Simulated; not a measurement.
**AlNH3 (quartet): correlated methods under varied settings at distance Al1–H4 along a hydrogen transfer = 1.991 Å**

What do other methods and options give for AlNH3 (quartet) at this geometry, and how long do they take?

Method: the settings change from run to run; program: unnamed code, Gaussian basis.

20 further runs of the same task are left out: 9 for a known fault of the program, 11 that didn't finish.

**1. The geometry**

The geometry derives from fragments relaxed apart (PBE0/def2-TZVP) and kept rigid, so it is no stationary point. A hydrogen atom is moved between rigid fragments.

5 atoms, charge 0, spin multiplicity 4.

Atoms are counted from 1 here; the program's logs count them from 0.

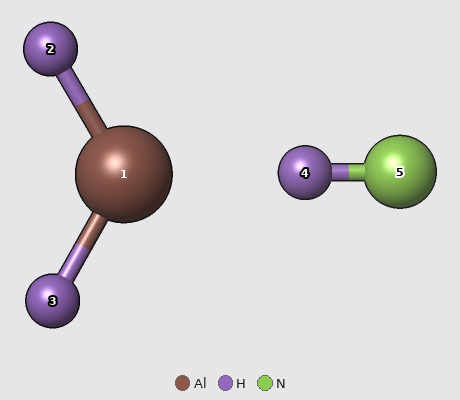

The structure; aluminium brown, hydrogen purple, nitrogen green; atoms are numbered from 1 in the order of the file.

**2. CCSDT(Q)/B on ROHF/STO-3G**

Contents of in.yaml:

```yaml
crystal:
  periodic: [false, false, false]
  atoms:
    - {symbol: Al, position_ang: [-0.973885, 0.000000, 0.000000]}
    - {symbol: H, position_ang: [-1.766809, 1.373384, 0.000000]}
    - {symbol: H, position_ang: [-1.766809, -1.373384, 0.000000]}
    - {symbol: H, position_ang: [1.017115, 0.000000, 0.000000]}
    - {symbol: N, position_ang: [2.057115, 0.000000, 0.000000]}
basis:
  gaussian: {orbitals: STO-3G}
magnetization: {spin_polarized: false, initial_magnetization: 3}
correlation: {method: ccsdt_q_b, electrons: valence}
```

Started as:

```console
$ dft run in.yaml --threads 1 --pin off --events-out ev --progress --plain --max-ram 2393MiB
```

Output, shortened:

```text
Functional definition: HF
  name "HF"
  cite "Fock, Z. Phys. 61, 126 (1930) doi:10.1007/BF01340294"
  parent pbe
[...]
269 factors; integrals over basis functions are off by at most 2.8e-8 eV
[...]
mean field -8009.05819600 eV, -294.3274599683 hartree, gradient 5.1e-7 eV, S^2 3.750000; 0 other end points of the search recorded, 0 dependent functions left out
[...]
6 core orbitals not correlated: weight in the atoms' cores, before any rotation towards them, 0.999 or more for the frozen orbitals, at most 0.000 for the correlated occupied ones
reference -8009.05819600 eV, -294.3274599683 hartree; 7, 4 occupied and 4, 7 virtual orbitals, 269 factors
second order -1.08334736 eV of doubles, -0.10765427 eV of singles
cycle   1  -1.59374905 eV  change   -4.0e-1 eV  update   5.7e-2
[...]
cycle  15  -1.85952366 eV  change   -5.3e-8 eV  update   5.2e-7
perturbative correction 0.00009580 eV, 0.0000035205 hartree
Total energy: -8010.91762386 eV, -294.3957926818 hartree
```

It took 2.7 s on 1 thread of Arm Neoverse V1, shared host.

From the report: correlation -1.8594 eV; T1 0.020; largest double amplitude 0.06.

**3. CCSD on UHF/def2-SVP**

Changes to in.yaml since step 2:

```diff
@@ -9,4 +9,5 @@
 basis:
-  gaussian: {orbitals: STO-3G}
-magnetization: {spin_polarized: false, initial_magnetization: 3}
-correlation: {method: ccsdt_q_b, electrons: valence}
+  gaussian: {orbitals: def2-SVP, point_charges: [{charge: 1.00, position_ang: [7.056, -0.892, 0.686]}]}
+magnetization: {spin_polarized: true, initial_magnetization: 3}
+correlation: {method: ccsd, electrons: outside_noble_gas, diis_vectors: 1}
+accuracy: high
```

The command is unchanged.

Output, shortened:

```text
Functional definition: HF
  name "HF"
  cite "Fock, Z. Phys. 61, 126 (1930) doi:10.1007/BF01340294"
  parent pbe
[...]
913 factors; integrals over basis functions are off by at most 7.9e-9 eV
[...]
mean field -8104.76557141 eV, -297.8446411417 hartree, gradient 4.9e-8 eV, S^2 3.773599; 1 other end points of the search recorded, 0 dependent functions left out
determinant -8104.76557141 eV, -297.8446411417 hartree, with singles and doubles -8110.23734700 eV, -298.0457251858 hartree
determinant -8102.80671942 eV, -297.7726546590 hartree, with singles and doubles -8108.47085020 eV, -297.9808076261 hartree
6 core orbitals not correlated: weight in the atoms' cores, before any rotation towards them, 1.000 or more for the frozen orbitals, at most 0.000 for the correlated occupied ones
reference -8104.76557141 eV, -297.8446411417 hartree; 7, 4 occupied and 34, 37 virtual orbitals, 913 factors
second order -4.46006439 eV of doubles, -0.00000000 eV of singles
cycle   1  -5.47175778 eV  change    1.8e-5 eV  update   4.0e-4
[...]
cycle  35  -5.47183071 eV  change   5.9e-11 eV  update   1.1e-9
Total energy: -8110.23740212 eV, -298.0457272115 hartree
```

Wall time 4.6 s (1 thread of Arm Neoverse V1, shared host).

From the report: ⟨S²⟩ of the determinant 3.774 (pure quartet: 3.75); correlation -5.4718 eV; T1 0.014; largest double amplitude 0.03.

**4. CCSD(T) on ROHF/6-31++G****

Contents of in.yaml:

```yaml
crystal:
  periodic: [false, false, false]
  atoms:
    - {symbol: Al, position_ang: [-0.973885, 0.000000, 0.000000]}
    - {symbol: H, position_ang: [-1.766809, 1.373384, 0.000000]}
    - {symbol: H, position_ang: [-1.766809, -1.373384, 0.000000]}
    - {symbol: H, position_ang: [1.017115, 0.000000, 0.000000]}
    - {symbol: N, position_ang: [2.057115, 0.000000, 0.000000]}
basis:
  gaussian: {orbitals: "6-31++G**"}
magnetization: {spin_polarized: false, initial_magnetization: 3}
correlation: {method: ccsd_t, electrons: valence}
output: {forces: true}
```

The command is unchanged.

Output, shortened:

```text
Functional definition: HF
  name "HF"
  cite "Fock, Z. Phys. 61, 126 (1930) doi:10.1007/BF01340294"
  parent pbe
[...]
528 factors; integrals over basis functions are off by at most 1.0e-3 eV
[...]
mean field -8107.49487887 eV, -297.9449413411 hartree, gradient 1.6e-6 eV, S^2 3.750000; 7 other end points of the search recorded, 0 dependent functions left out
[...]
determinant -8107.49487887 eV, -297.9449413411 hartree, with singles and doubles -8113.23451099 eV, -298.1558689310 hartree
determinant -8105.62791275 eV, -297.8763316016 hartree, with singles and doubles -8111.61817419 eV, -298.0964696491 hartree
determinant -8101.35286934 eV, -297.7192266542 hartree, with singles and doubles -8107.31387308 eV, -297.9382895009 hartree
determinant -8101.33236358 eV, -297.7184730812 hartree, with singles and doubles -8107.29352492 eV, -297.9375417199 hartree
[...]
reference -8107.49487887 eV, -297.9449413411 hartree; 7, 4 occupied and 47, 50 virtual orbitals, 528 factors
second order -4.62575073 eV of doubles, -0.15260179 eV of singles
cycle   1  -5.72839610 eV  change   -3.1e-1 eV  update   2.3e-2
[...]
cycle  12  -5.75344097 eV  change    3.8e-9 eV  update   4.6e-7
perturbative correction -0.09850764 eV, -0.0036200889 hartree
[...]
Total energy: -8113.34682747 eV, -298.1599964856 hartree
Atom 0 at    -0.973885     0.000000     0.000000 Å, force    -1.150009    -0.000000    -0.000000 eV/Å
Atom 1 at    -1.766809     1.373384     0.000000 Å, force    -0.085871     0.079523     0.000000 eV/Å
Atom 2 at    -1.766809    -1.373384     0.000000 Å, force    -0.085871    -0.079523    -0.000000 eV/Å
Atom 3 at     1.017115     0.000000     0.000000 Å, force    -0.839842    -0.000000     0.000000 eV/Å
Atom 4 at     2.057115     0.000000     0.000000 Å, force     2.161594     0.000000     0.000000 eV/Å
Dipole moment:    -0.230856     0.000000     0.000000 e Å
```

Run time: 11 s. Hardware: 1 thread of Arm Neoverse V1, shared host; peak memory 0.25 GiB.

From the report: correlation -5.8519 eV; T1 0.022; largest double amplitude 0.02.

**5. All runs side by side**

| level | correlated | functions | energy (eV) | time |
| --- | --- | --- | --- | --- |
| CCSDT(Q)/B on ROHF/STO-3G | valence | 17 | -8010.9176 | 2.7 s |
| CCSD on UHF/def2-SVP (beside a point charge) | outside noble gas | 47 | -8110.2374 | 4.6 s |
| CCSD(T) on ROHF/6-31++G** | valence | 60 | -8113.3468 | 11 s |

**6. Outcome**

```
quantity                             value
    runs                                 3
quickest  CCSDT(Q)/B on ROHF/STO-3G, 2.7 s
 slowest   CCSD(T) on ROHF/6-31++G**, 11 s
```

**Reading.** Total energies in different bases, with other cores or another treatment of relativity can't be set against each other. CCSD(T) on ROHF/6-31++G** took 4 times as long as CCSDT(Q)/B on ROHF/STO-3G; the jobs differ in more than the method.
